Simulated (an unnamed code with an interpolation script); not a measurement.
# Density of states of PbF₂: LDA and G₀W₀

PbF₂ in the orthorhombic space group Pnma, with a = 6.427 Å, b = 3.891 Å and c = 7.636 Å. LDA levels and G₀W₀ quasiparticle levels, both computed with an electronic-structure code and interpolated to a dense mesh through Wannier functions; each level is drawn as a Gaussian (σ = 0.21 eV), and only the bands next to the gap are shown, the empty ones as far up as the interpolation can be trusted.

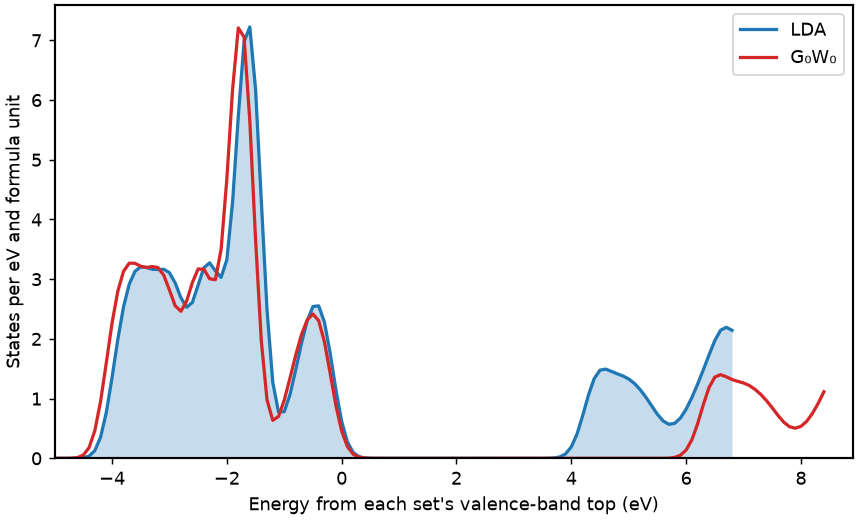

The quasiparticle correction widens the gap from 4.07 to 6.10 eV. The filled bands in the plot are 4.04 eV wide in LDA and 4.17 eV in G₀W₀. Spin–orbit coupling is left out. It splits the 6p states of Pb by over 1 eV, which narrows such gaps, often by several tenths of an eV. With larger bases and denser meshes the G₀W₀ gap would still shift a little. It also depends on the LDA levels that it starts from.

Wall times in the study that this comes from, which may hold more runs than are used here (LDA, PbF2, 12 atoms, k-mesh 4×4×2, cutoff 420 eV), all on 1 × NVIDIA GB200 (shared by up to 2 runs) with 16 threads of Arm Neoverse V2, shared host:

| run | empty bands | screening cutoff | frequencies | wall time |
| --- | --- | --- | --- | --- |
| SCF and Wannier overlaps | – | – | – | 39 s |
| G0W0 | 1414 | 220 eV | contour deformation | 4.1 min |
